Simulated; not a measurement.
## Charge state +1 of H_i (antibonding, by P) in BP (F-43m)

How does the lattice of BP (F-43m) respond to H_i (antibonding, by P) at charge +1, and which states lie at the filling edge? The model is a cell of 54 host atoms with 1 H put in.

Calculated with an electronic-structure code; plane-wave PAW DFT, r2SCAN; relaxation and single points of a defect supercell at fixed charge in a uniform background.

**1. Set-up**

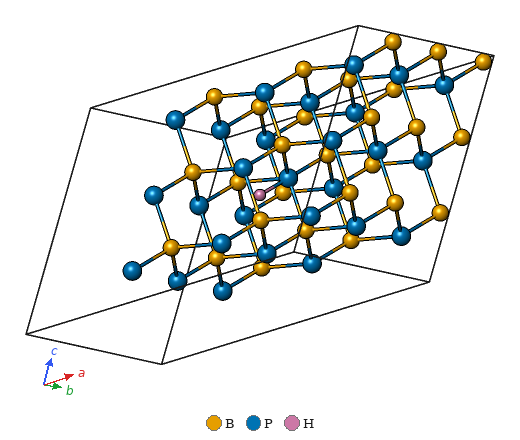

The starting structure, seen slightly off an axis (boron orange, phosphorus blue, hydrogen pink).

The cell holds 55 atoms: 27 B, 27 P and 1 H. Cell: a = 9.479 Å, b = 9.479 Å, c = 9.479 Å, α = 60.0°, β = 60.0°, γ = 60.0°. It derives from BP (space group F-43m). Nearest the centre at fractional (0.189, 0.523, 0.523): H55 at 0.00 Å, P10 at 1.41 Å, B17 at 1.98 Å, B33 at 1.98 Å, B29 at 1.98 Å, P46 at 2.17 Å, P4 at 2.17 Å, P8 at 2.17 Å. The cell carries charge +1.

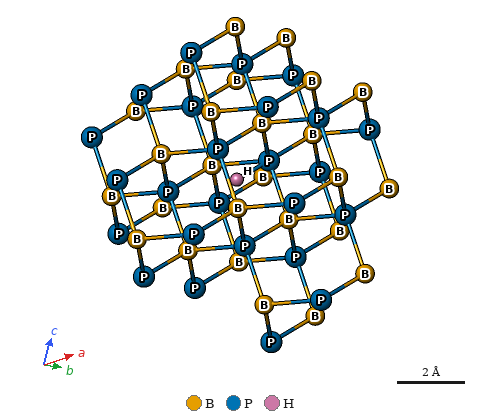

The atoms within 5 Å of the centre.

Structure file:

```xyz
55
Lattice="0.0000 6.7025 6.7025 6.7025 0.0000 6.7025 6.7025 6.7025 0.0000" Properties=species:S:1:pos:R:3 pbc="T T T"
B     0.0000    0.0000    0.0000
P     3.3512    3.3512    3.3512
B     2.2342    2.2342    0.0000
P     5.5854    5.5854    3.3512
B     4.4683    4.4683    0.0000
P     7.8196    7.8196    3.3512
B     2.2342    0.0000    2.2342
P     5.5854    3.3512    5.5854
B     4.4683    2.2342    2.2342
P     7.8196    5.5854    5.5854
B     6.7025    4.4683    2.2342
P    10.0537    7.8196    5.5854
B     4.4683    0.0000    4.4683
P     7.8196    3.3512    7.8196
B     6.7025    2.2342    4.4683
P    10.0537    5.5854    7.8196
B     8.9367    4.4683    4.4683
P    12.2879    7.8196    7.8196
B     0.0000    2.2342    2.2342
P     3.3512    5.5854    5.5854
B     2.2342    4.4683    2.2342
P     5.5854    7.8196    5.5854
B     4.4683    6.7025    2.2342
P     7.8196   10.0537    5.5854
B     2.2342    2.2342    4.4683
P     5.5854    5.5854    7.8196
B     4.4683    4.4683    4.4683
P     7.8196    7.8196    7.8196
B     6.7025    6.7025    4.4683
P    10.0537   10.0537    7.8196
B     4.4683    2.2342    6.7025
P     7.8196    5.5854   10.0537
B     6.7025    4.4683    6.7025
P    10.0537    7.8196   10.0537
B     8.9367    6.7025    6.7025
P    12.2879   10.0537   10.0537
B     0.0000    4.4683    4.4683
P     3.3512    7.8196    7.8196
B     2.2342    6.7025    4.4683
P     5.5854   10.0537    7.8196
B     4.4683    8.9367    4.4683
P     7.8196   12.2879    7.8196
B     2.2342    4.4683    6.7025
P     5.5854    7.8196   10.0537
B     4.4683    6.7025    6.7025
P     7.8196   10.0537   10.0537
B     6.7025    8.9367    6.7025
P    10.0537   12.2879   10.0537
B     4.4683    4.4683    8.9367
P     7.8196    7.8196   12.2879
B     6.7025    6.7025    8.9367
P    10.0537   10.0537   12.2879
B     8.9367    8.9367    8.9367
P    12.2879   12.2879   12.2879
H     7.0056    4.7714    4.7714
```

The host's dielectric constants go in as inputs: 9.31 for the electrons alone, 9.42 with the ions, computed on the host (DFPT, PBEsol, on the r2SCAN cell), and a cell off the functional's own equilibrium shifts the ionic part.

The relaxed host is scaled by −1.5 % along all axes; the dielectric constants are those of the unstrained host.

The cell's shortest repeat is 9.5 Å.

**2. Relaxing the atoms, r2SCAN**

Each atom starts 0.05 Å or so off its site in a random direction: a symmetric start keeps its symmetry, and would miss off-centre moves and Jahn–Teller distortions. Forces are taken on a 2×2×2 shifted mesh. The cell holds 1 electron fewer than the neutral one, with a uniform background that keeps it neutral on the whole.

qp1.relax/input.yaml reads:

```yaml
crystal:
  lattice:
    - [0.0, 2.23416263, 2.23416263]
    - [2.23416263, 0.0, 2.23416263]
    - [2.23416263, 2.23416263, 0.0]
  atoms:
    - { symbol: B, position: [0.0, 0.0, 0.0] }
    - { symbol: P, position: [0.75, 0.75, 0.75] }
  supercell: [3, 3, 3]
  defects:
    - { interstitial: { symbol: H, position: [0.189277, 0.522611, 0.522611] } }
total_charge: 1
basis:
  ecutwfc: 500
  xc_grid: 2
hamiltonian:
  xc: r2scan
  pseudopotentials: { kind: paw, paw: { folder: soft_1 } }
kpoints:
  mp_grid: { grid: [2, 2, 2], shift: [0.5, 0.5, 0.5] }
scf:
  occupations: { method: fixed }
  max_iter: 60
output:
  forces: true
  charged_corrections: { epsilon: 9.31, static_epsilon: 9.42 }
relax:
  f_tol: 0.02
  max_steps: 80
  random_displacement: { amplitude: 0.05, seed: 8181 }
checkpoint:
  write: "../qp1.relax.run"
  compress: false
  write_wavefunctions: true
  write_every: 100000
```

Command:

```console
> dft run input.yaml --threads 4 --pin off --max-ram 7536MiB --backend cpu --events-out ev --progress --plain --runs-dir out
```

Numbers of over 12 decimals in the logs are rounded to 6 here.

The program printed:

```text
[... repeated set-up lines and file paths are left out, and long positions are rounded to six places ...]
Engine: dft, x86_64-unknown-linux-gnu
Pseudopotentials: kind: paw
Pseudopotential: B, paw, valence charge 3, recommended cutoff 500 eV (meta_gga), soft_1/B.paw
Pseudopotential: P, paw, valence charge 5, recommended cutoff 500 eV (meta_gga), soft_1/P.paw
Pseudopotential: H, paw, valence charge 1, recommended cutoff 500 eV (meta_gga), soft_1/H.paw
Functional definition: r2SCAN
  parameter k0 = 0.174
  parameter k1 = 0.065
  parameter a1 = 4.9479
  exchange = r2scan_x(k0 = k0, k1 = k1, a1 = a1)
  correlation = r2scan_c
Crystal: 55 atoms, lattice volume = 602.196 Å³
Basis set: ecut = 500 eV, 15353 PW (Γ), exchange–correlation on 144×144×144 points (8 copies of the dense FFT grid, shifted against one another)
Bands: 163, of which v1, the nominal top of the filled ones, is band 108 counted from 1 (107 counted from 0)
Symmetry: 1 space group operations
k-points: 4 of 8 (time reversal used)
Non-local potential: B, projectors of the file, l = 0: 2, l = 1: 2, l = 2: 1
Non-local potential: P, projectors of the file, l = 0: 2, l = 1: 2, l = 2: 1
Non-local potential: H, projectors of the file, l = 0: 2, l = 1: 1
PAW form: soft (Blöchl's): semilocal exchange-correlation on the pseudo side does not see the compensation charge
PAW frozen core: B, regenerated for the run's functional (the file was generated under x = pbe(κ = 0.804, μ = 0.219515), c = pbe(β = 0.066725))
PAW frozen core: P, regenerated for the run's functional (the file was generated under x = pbe(κ = 0.804, μ = 0.219515), c = pbe(β = 0.066725))
PAW one-centre angular grid: B, 302 points (default); XC on 223 of its mesh's 2233 points in the sphere
PAW one-centre angular grid: P, 302 points (default); XC on 160 Gauss nodes
PAW one-centre angular grid: H, 302 points (default); XC on 160 Gauss nodes
Initial density: superposition of atomic densities (chi_scale 0.1, normalization cell, long waves kept (reshape's long-wave potential 0.01 eV rms))
Initial wavefunctions: pseudopotential atomic-orbital guess
Functional: x = r2scan, c = r2scan; τ floored in thin density (d = 2e-4 eV/Å³)
SCF iter   1: F=—  HF=-24782.806882 eV  |F-HF|=—  |Δ(HF+E_count)|=         —  Δρ=9.34e-2  dr2=5.67e1  dr2_τ=6.51e0  ethr=3.10e-3  ⟨swp⟩=5.0  Hψ=2321  notcnv=0  defer=210
preconditioner: auto → Resta (q_TF=auto, 2.300 Å⁻¹)  ε∞=4.4  [insulator: Δε(μ)=0.367 eV  Ē_g=11.995 eV  n_scr=136 (ndim 8)  ℏωp=22.2 eV  f_vac=0.000  ε∞_Penn≈4.4]
SCF iter   2: F=—  HF=-24771.882274 eV  |F-HF|=—  |Δ(HF+E_count)|=    1.09e1  Δρ=4.61e-2  dr2=1.24e1  dr2_τ=2.76e-1  ethr=3.10e-3  ⟨swp⟩=3.0  Hψ=1149  notcnv=0  defer=210
SCF iter   3: F=—  HF=-24770.576263 eV  |F-HF|=—  |Δ(HF+E_count)|=    1.31e0  Δρ=9.37e-3  dr2=6.62e-1  dr2_τ=2.16e-2  ethr=3.10e-3  ⟨swp⟩=2.0  Hψ=792  notcnv=0  defer=210
SCF iter   4: F=—  HF=-24770.632735 eV  |F-HF|=—  |Δ(HF+E_count)|=   5.65e-2  Δρ=3.63e-3  dr2=2.17e-1  dr2_τ=4.94e-3  ethr=3.07e-4  ⟨swp⟩=4.0  Hψ=889  notcnv=0  defer=212
SCF iter   5: F=—  HF=-24770.602268 eV  |F-HF|=—  |Δ(HF+E_count)|=   3.05e-2  Δρ=1.43e-3  dr2=1.31e-2  dr2_τ=4.39e-4  ethr=1.01e-4  ⟨swp⟩=3.0  Hψ=698  notcnv=0  defer=212
SCF iter   6: F=—  HF=-24770.604889 eV  |F-HF|=—  |Δ(HF+E_count)|=   2.62e-3  Δρ=9.41e-4  dr2=1.32e-2  dr2_τ=1.48e-4  ethr=6.05e-6  ⟨swp⟩=3.2  Hψ=852  notcnv=0  defer=212
SCF iter   7: F=—  HF=-24770.603731 eV  |F-HF|=—  |Δ(HF+E_count)|=   1.16e-3  Δρ=2.29e-4  dr2=8.27e-4  dr2_τ=8.08e-6  ethr=6.05e-6  ⟨swp⟩=2.0  Hψ=521  notcnv=0  defer=212
SCF iter   8: F=—  HF=-24770.603467 eV  |F-HF|=—  |Δ(HF+E_count)|=   2.64e-4  Δρ=6.80e-5  dr2=6.51e-5  dr2_τ=5.61e-7  ethr=3.83e-7  ⟨swp⟩=2.0  Hψ=627  notcnv=0  defer=212
SCF iter   9: F=-24770.603462 eV  HF=-24770.603463 eV  |F-HF|=1.00e-6  |Δ(HF+E_count)|=   4.48e-6  Δρ=1.69e-5  dr2=1.85e-6  dr2_τ=4.77e-8  ethr=4.63e-9  ⟨swp⟩=5.2  Hψ=2060  notcnv=0
SCF 1 converged in 9 iterations: F = -24770.603462 eV  dr2 = 1.85e-6
  greatest PAW one-centre occupation: 0.769 electrons in one spin orbital (limit 2), on the P atom at site 3 (counted from 0), in its partial waves of l = 0
relax step   1: F+E_penalty+E_count = -24770.60346173 eV  Δ(F+E_penalty+E_count) = +0.000e0 eV  max|allowed force component| = 1.886e0 eV/Å  Δτ_max = 0.0000 Å  (9 SCF iters, dr2 threshold 1.00e-5 eV, accepted)
[... the SCF cycles and remarks between the steps are left out from here to the last step ...]
relax step   2: F+E_penalty+E_count = -24772.04131288 eV  Δ(F+E_penalty+E_count) = -1.438e0 eV  max|allowed force component| = 9.953e-1 eV/Å  Δτ_max = 0.0594 Å  (6 SCF iters, dr2 threshold 1.00e-4 eV, accepted)
relax step   3: F+E_penalty+E_count = -24772.60737887 eV  Δ(F+E_penalty+E_count) = -5.661e-1 eV  max|allowed force component| = 1.157e0 eV/Å  Δτ_max = 0.2000 Å  (5 SCF iters, dr2 threshold 6.19e-5 eV, accepted)
relax step   4: F+E_penalty+E_count = -24773.06015095 eV  Δ(F+E_penalty+E_count) = -4.528e-1 eV  max|allowed force component| = 1.829e0 eV/Å  Δτ_max = 0.1978 Å  (5 SCF iters, dr2 threshold 1.00e-4 eV, accepted)
relax step   5: F+E_penalty+E_count = -24773.44155287 eV  Δ(F+E_penalty+E_count) = -3.814e-1 eV  max|allowed force component| = 9.563e-1 eV/Å  Δτ_max = 0.1954 Å  (4 SCF iters, dr2 threshold 1.00e-4 eV, accepted)
relax step   6: F+E_penalty+E_count = -24773.59790449 eV  Δ(F+E_penalty+E_count) = -1.564e-1 eV  max|allowed force component| = 1.799e-1 eV/Å  Δτ_max = 0.2000 Å  (4 SCF iters, dr2 threshold 1.00e-4 eV, accepted)
relax step   7: F+E_penalty+E_count = -24773.61352794 eV  Δ(F+E_penalty+E_count) = -1.562e-2 eV  max|allowed force component| = 1.082e-1 eV/Å  Δτ_max = 0.0613 Å  (5 SCF iters, dr2 threshold 2.02e-6 eV, accepted)
relax step   8: F+E_penalty+E_count = -24773.60078014 eV  Δ(F+E_penalty+E_count) = +1.275e-2 eV  max|allowed force component| = 5.969e-1 eV/Å  Δτ_max = 0.1957 Å  (6 SCF iters, dr2 threshold 7.32e-7 eV, rejected (line search))
relax step   9: F+E_penalty+E_count = -24773.63029129 eV  Δ(F+E_penalty+E_count) = -1.676e-2 eV  max|allowed force component| = 9.629e-2 eV/Å  Δτ_max = 0.0979 Å  (6 SCF iters, accepted)
relax step  10: F+E_penalty+E_count = -24773.62907690 eV  Δ(F+E_penalty+E_count) = +1.214e-3 eV  max|allowed force component| = 2.202e-1 eV/Å  Δτ_max = 0.0976 Å  (5 SCF iters, dr2 threshold 3.35e-6 eV, rejected (line search))
relax step  11: F+E_penalty+E_count = -24773.63446449 eV  Δ(F+E_penalty+E_count) = -4.173e-3 eV  max|allowed force component| = 2.331e-2 eV/Å  Δτ_max = 0.0488 Å  (5 SCF iters, accepted)
SCF iter   1: F=—  HF=-24773.634839 eV  |F-HF|=—  |Δ(HF+E_count)|=         —  Δρ=3.86e-4  dr2=5.95e-4  dr2_τ=1.46e-4  ethr=3.38e-6  ⟨swp⟩=6.0  Hψ=1313  notcnv=0  defer=212
SCF iter   2: F=—  HF=-24773.634921 eV  |F-HF|=—  |Δ(HF+E_count)|=   8.13e-5  Δρ=2.13e-4  dr2=1.53e-4  dr2_τ=3.82e-6  ethr=2.75e-7  ⟨swp⟩=2.0  Hψ=956  notcnv=0  defer=212
SCF iter   3: F=—  HF=-24773.634932 eV  |F-HF|=—  |Δ(HF+E_count)|=   1.08e-5  Δρ=2.12e-5  dr2=1.75e-6  dr2_τ=1.24e-7  ethr=7.09e-8  ⟨swp⟩=2.0  Hψ=865  notcnv=0  defer=211
SCF iter   4: F=—  HF=-24773.634726 eV  |F-HF|=—  |Δ(HF+E_count)|=   2.05e-4  Δρ=4.34e-6  dr2=9.41e-8  dr2_τ=4.40e-9  ethr=4.63e-11  ⟨swp⟩=6.0  Hψ=2301  notcnv=0
SCF iter   5: F=-24773.634726 eV  HF=-24773.634726 eV  |F-HF|=9.90e-10  |Δ(HF+E_count)|=   4.91e-8  Δρ=9.10e-7  dr2=5.52e-9  dr2_τ=4.06e-10  ethr=4.35e-11  ⟨swp⟩=2.5  Hψ=1898  notcnv=0
SCF 12 converged in 5 iterations: F = -24773.634726 eV  dr2 = 5.52e-9
relax step  12: F+E_penalty+E_count = -24773.63472648 eV  Δ(F+E_penalty+E_count) = -2.620e-4 eV  max|allowed force component| = 2.957e-3 eV/Å  Δτ_max = 0.0144 Å  (5 SCF iters, accepted)
NSCF: frozen V_eff on 4 k-points
the band table was solved once a step of the walk had ended and its energy, with any forces and stress, was formed, with the checks that follow a solve (3873 applications of the Hamiltonian). They found nothing against the state; [...]
iter 1 solved again at ethr=2.56e-12 eV; its pass at ethr=3.10e-3 eV (dr2=5.53e-9 eV) is discarded
SCF iter   1: F=—  HF=-24773.634726 eV  |F-HF|=—  |Δ(HF+E_count)|=         —  Δρ=9.10e-7  dr2=5.54e-9  dr2_τ=4.07e-10  ethr=2.56e-12  ⟨swp⟩=1.0  Hψ=1820  notcnv=0
SCF iter   2: F=-24773.634726 eV  HF=-24773.634726 eV  |F-HF|=9.86e-10  |Δ(HF+E_count)|=   1.43e-9  Δρ=5.46e-7  dr2=1.63e-9  dr2_τ=3.43e-11  ethr=2.56e-12  ⟨swp⟩=3.0  Hψ=1136  notcnv=0
SCF 13 converged in 2 iterations: F = -24773.634726 eV  dr2 = 1.63e-9
NSCF: frozen V_eff on 4 k-points
the band table was solved once a step of the walk had ended and its energy, with any forces and stress, was formed, with the checks that follow a solve (2430 applications of the Hamiltonian). They found nothing against the state; [...]
SCF converged after 2 iterations
Free energy (F): -24773.634726 eV
Harris-Foulkes:  -24773.634726 eV  (|F-HF|=9.86e-10)
Internal energy: -24773.634726 eV  (E = F + TS)
E sigma→0 (E₀):  -24773.634726 eV
Fermi energy:    9.612242 eV
--- Per-component energies (eV) ---
  E_band       = 605.022623
  E_kinetic    = 3327.101521
  E_local      = -1554.628987  (includes V_loc(G=0)·N_el)
  E_nonlocal   = 1053.099410
  E_hartree    = 449.512548
  E_xc         = -2763.473789
  E_vxc        = -2974.976438  (∫ρ·V_xc dr)
  E_paw        = -17435.308900  (= ΣΔE_a)
  E_vpaw       = -279.437407  (= ΣTr[D̂ρ^β])
  E_aug_tail   = -0.000068  (compensation charges beyond the density's cutoff)
  E_vtau       = 134.839564  (kinetic-family band-sum trace: ∫τ·v_τ [+ j·A + Jᵃ·Aᵃ] dr)
  E_ewald      = -7846.985780
  E_core_change = -2.950681  (= ΣΔE_core)
  E_smearing   = -0.000000  (= −TS)
  E_closure    = 0.000000  (closes the sum)
  E_deformation_potential = 17.051497  (in the stress; not in F)
  Σ components = -24773.634726   (vs F -24773.634726, Δ=0.00e0)
--- Forces (eV/Å), atoms counted from 1 ---
  atom   1  B      0.00055260    -0.00069459     0.00030718
  atom   2  P     -0.00122459    -0.00028673     0.00087820
  [... 1 atom left out ...]
  atom   4  P      0.00015346    -0.00087856    -0.00038183
  [... 3 atoms left out ...]
  atom   8  P     -0.00071723    -0.00122344     0.00028172
  [... 1 atom left out ...]
  atom  10  P     -0.00155688    -0.00273663    -0.00031637
  atom  11  B      0.00034095     0.00057161     0.00097730
  [... 3 atoms left out ...]
  atom  15  B      0.00013284     0.00002157     0.00002771
  [... 1 atom left out ...]
  atom  17  B      0.00086441     0.00138604    -0.00030030
  [... 11 atoms left out ...]
  atom  29  B      0.00111491     0.00154659    -0.00001407
  [... 3 atoms left out ...]
  atom  33  B      0.00003017     0.00030207    -0.00018794
  [... 12 atoms left out ...]
  atom  46  P     -0.00090203    -0.00040688    -0.00006143
  [... 8 atoms left out ...]
  atom  55  H      0.00129651     0.00214920     0.00036504
  max |Σ_I F_I| component: 4.32e-3 eV/Å
--- Charged-cell corrections in eV (Makov–Payne, q = +1.000 e, ε = 9.420) ---
  F (periodic)     = -24773.634726  (uncorrected; the corrections below are reported, never added to it)
  E_corr1          = +0.261415  (monopole, q²α_M/2εL)
  F Makov-Payne    = -24773.373311  (F + E_corr1; no measured alignment; for a localised charge, not one spread in a band: unchecked)
  no potential alignment in this run, which stands beside a crystal: run the host's input off dft write-host-input, and read the two finished runs by dft place-levels (neither reads a slab, a wire or a sheet, whose cell leaves a vacuum)
--- Band table (eV) ---
  k-point 0: bands = ["-6.8171", "-5.7772", "-5.2771", "-5.0093", [... 155 left out ...] "16.3613", "16.4419", "16.4592", "17.4182"]
  k-point 1: bands = ["-6.5051", "-6.0880", "-5.7296", "-5.3494", [... 155 left out ...] "16.4704", "16.5073", "16.5181", "16.6337"]
  [... further k-points left out ...]
--- Relaxed structure (12 steps of the walk, 10 accepted, 0 SCFs on fresh bases) ---
  F+E_penalty+E_count = -24773.63472648 eV   max|allowed force component| = 2.957e-3 eV/Å
  atoms:
    - { symbol: B, position: [-0.001390, -0.001006, 0.001156] }
    - { symbol: P, position: [0.248319, 0.248955, 0.251658] }
    [... 1 atom left out ...]
    - { symbol: P, position: [0.247999, 0.250585, 0.584155] }
    [... 3 atoms left out ...]
    - { symbol: P, position: [0.249254, 0.582713, 0.239188] }
    [... 1 atom left out ...]
    - { symbol: P, position: [0.239316, 0.572746, 0.615138] }
    - { symbol: B, position: [-0.001322, 0.332159, 0.668541] }
    [... 3 atoms left out ...]
    - { symbol: B, position: [-0.000489, 0.666361, 0.333380] }
    [... 1 atom left out ...]
    - { symbol: B, position: [-0.006681, 0.665752, 0.674322] }
    [... 11 atoms left out ...]
    - { symbol: B, position: [0.332364, 0.326890, 0.674083] }
    [... 3 atoms left out ...]
    - { symbol: B, position: [0.340197, 0.673765, 0.310089] }
    [... 12 atoms left out ...]
    - { symbol: P, position: [0.917056, 0.581472, 0.584225] }
    [... 8 atoms left out ...]
    - { symbol: H, position: [0.250958, 0.587207, 0.443731] }
```

Elapsed: 77 s, on 4 threads of AMD EPYC 9R45, shared host; peak memory 3 GiB; 4.9 min of CPU time.

Step by step:

```tsv
step	energy less that of the first step (eV)	largest force component (eV/Å)
1	0.0000	1.8857
2	-1.4379	0.9953
3	-2.0039	1.1568
4	-2.4567	1.8290
5	-2.8381	0.9563
6	-2.9944	0.1799
7	-3.0101	0.1082
8	-2.9973	0.5969
9	-3.0268	0.0963
10	-3.0256	0.2202
11	-3.0310	0.0233
12	-3.0313	0.0030
```

Relaxation steps 8, 10 were tried and not accepted.

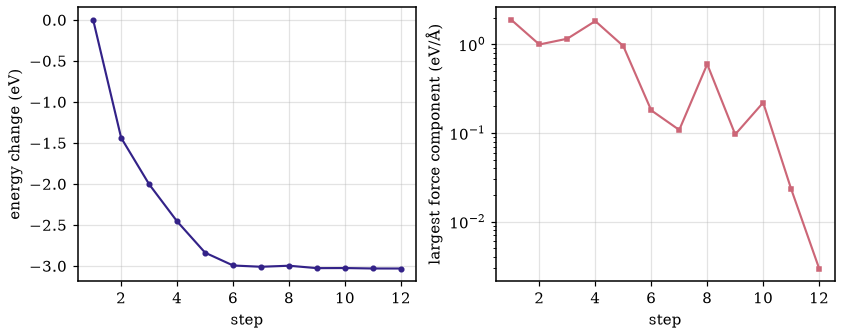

Energy and largest force along the relaxation.

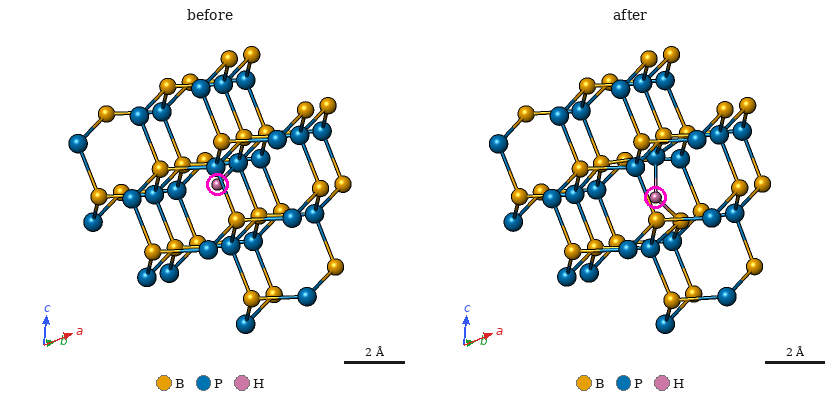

Before and after: the atoms that start within 5 Å of the centre. H55, which moves most, is ringed if it is among them.

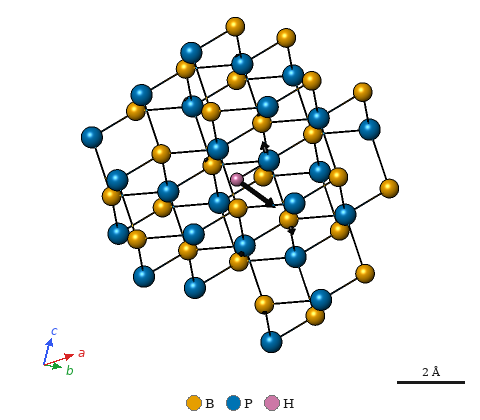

Displacements in the relaxation from the typed sites near the centre, exaggerated; the longest in the cell stands for 0.86 Å.

The atoms that moved most (Å, from the sites as typed, ahead of the random displacement):

```tsv
atom	dx	dy	dz	length
H55	-0.096	-0.114	0.848	0.861
P10	0.142	0.143	-0.141	0.246
B33	-0.108	-0.109	0.095	0.181
P8	-0.077	-0.076	-0.008	0.109
B17	0.045	0.008	-0.049	0.067
B29	0.006	0.044	-0.048	0.066
B31	-0.043	-0.043	0.019	0.064
P48	0.027	0.014	-0.046	0.055
```

The largest force component ends at 0.0030 eV/Å, within the tolerance of 0.02 eV/Å. The energy fell by 3.03 eV, counted from the randomly displaced start.

Neighbours of H55 at the end:

```tsv
atom	distance (Å)
B33	1.256
P10	1.511
P8	1.969
B17	2.401
B29	2.418
B15	2.694
B27	2.709
P14	2.725
P26	2.739
P46	2.771
```

Among the atoms that came to bonding distance: B33–H55 1.26 Å (from 1.98).

[end of part 1 of 2]

[Logs are printed without paths, hosts, clocks, repeated set-up lines and the standing remarks that a program may print on its own settings, such as how far it seeks lower states.]

[Hosts, paths, dates, database ids (printed as entryN), source tags and the programs' standing remarks are cut or masked in the printed files.]

[A defect's name tells the site on which it was built; relaxed atoms can leave that site.]

[For some hosts the program warned that the k-mesh of the response run may be too coarse for force constants and the static dielectric constant; such warnings are not shown here.]
